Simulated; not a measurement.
**Single-point calculation of CH₆NPSi**

CH₆NPSi, computed with RKS revPBE0/aug-pcseg-2.

The geometry was changed on purpose from one at this level: PBE0-D4/def2-TZVP.

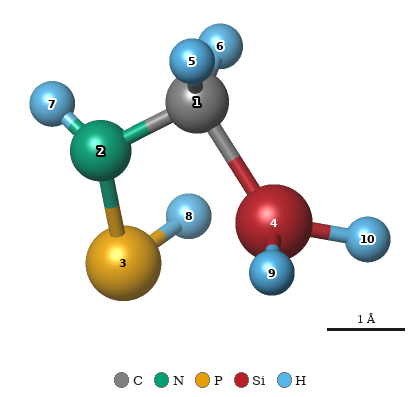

The structure (ball-and-stick view, seen at a tilt; atoms are numbered from 1 in the order of the input).

**Input**
```yaml
crystal:
  periodic: [false, false, false]
  atoms:
    - {symbol: C, position_ang: [-0.517682, 0.718092, -0.232601]}
    - {symbol: N, position_ang: [0.370092, 0.829488, 0.936799]}
    - {symbol: P, position_ang: [0.884060, -0.818421, 1.527875]}
    - {symbol: Si, position_ang: [0.250640, -0.871074, -0.894612]}
    - {symbol: H, position_ang: [-0.438691, 1.597885, -0.916786]}
    - {symbol: H, position_ang: [-1.593685, 0.599516, 0.140653]}
    - {symbol: H, position_ang: [0.026138, 1.410096, 1.612888]}
    - {symbol: H, position_ang: [-0.423885, -1.395778, 1.623100]}
    - {symbol: H, position_ang: [1.409088, -0.571594, -1.871130]}
    - {symbol: H, position_ang: [-0.283339, -1.863207, -1.514731]}
basis:
  gaussian: {orbitals: aug-pcseg-2}
hamiltonian: {xc: {name: revPBE0}}
```

Run as:
```bash
dft run in.yaml --threads 2 --pin off --events-out ev --progress --plain --max-ram 4352MiB
```

**The program's output**
```
Functional definition: revPBE0
  name "revPBE0"
  cite "Zhang & Yang, Phys. Rev. Lett. 80, 890 (1998) doi:10.1103/PhysRevLett.80.890"
  cite "Adamo & Barone, J. Chem. Phys. 110, 6158 (1999) doi:10.1063/1.478522"
  cite "Perdew, Burke & Ernzerhof, Phys. Rev. Lett. 77, 3865 (1996) doi:10.1103/PhysRevLett.77.3865"
  parameter a = 0.25
  parameter kappa = 1.245
  parameter beta = 0.06672455060314922
  exchange = (1 - a)*pbe_x(kappa = kappa, mu = beta*pi^2/3) + a*exact_x
  correlation = pbe_c(beta = beta)
1437 factors; their error is unknown
mean field evaluation 1: about -19778.2292 eV, gradient 6.3e1 eV
mean field evaluation 2: about -19740.3075 eV, gradient 1.3e2 eV
mean field evaluation 4: about -19786.6692 eV, gradient 1.0e1 eV
mean field evaluation 8: about -19786.9230 eV, gradient 1.8e-1 eV
mean field evaluation 16: about -19787.0012 eV, gradient 2.0e-4 eV
mean field -19787.00117251 eV, -727.1588809785 hartree, gradient 5.0e-5 eV, S^2 0.000000; 0 other end points of the search recorded, 0 dependent functions left out
reference -19787.00123647 eV, -727.1588833293 hartree; 24, 24 occupied and 306, 306 virtual orbitals, 1437 factors
Total energy: -19787.00123647 eV, -727.1588833293 hartree
```

**Summary**

- outcome: converged
- total energy: −19787.0012 eV
- SCF solution under orbital rotations: stable
- hardware: 2 threads of Arm Neoverse V2, 23 GiB of memory available, shared host
- wall time: 7.5 s (CPU time 14 s)
- peak memory: 0.78 GiB
